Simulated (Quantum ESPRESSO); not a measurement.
# Atoms in CdSe

CdSe in the cubic space group F4̄3m; a = 6.089 Å. The picture shows the structure after relaxing cell and atoms with PBEsol in Quantum ESPRESSO.

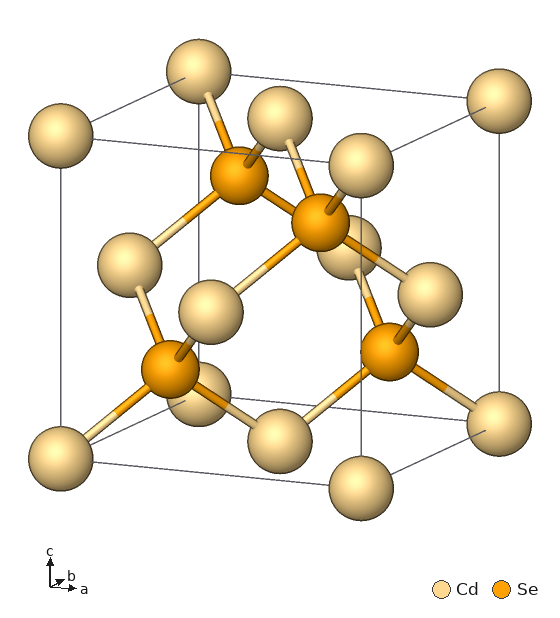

An atom on a face belongs half to this cell, one on an edge a quarter and one at a corner an eighth, since the neighbouring cells share it. That gives:

| element | place | drawn | share of each | atoms |
| --- | --- | --- | --- | --- |
| Cd | at a corner | 8 | 1/8 | 1 |
| Cd | on a face | 6 | 1/2 | 3 |
| Se | inside | 4 | 1 | 4 |

So the cell holds 4 Cd and 4 Se, which is four formula units of CdSe.

Its volume is 225.78 Å³ and the atoms in it weigh 765.54 u, so the density is 765.54 × 1.6605 / 225.78 = 5.63 g/cm³.

Run time: 28 s on 4 MPI ranks of Intel Xeon at 2.30GHz, shared host (Quantum ESPRESSO's pw.x, cell relaxation, PBEsol, CdSe, 2 atoms, k-mesh 8×8×8, cutoff 612.3 eV).

[This study's Quantum ESPRESSO runs used version 7.5.]
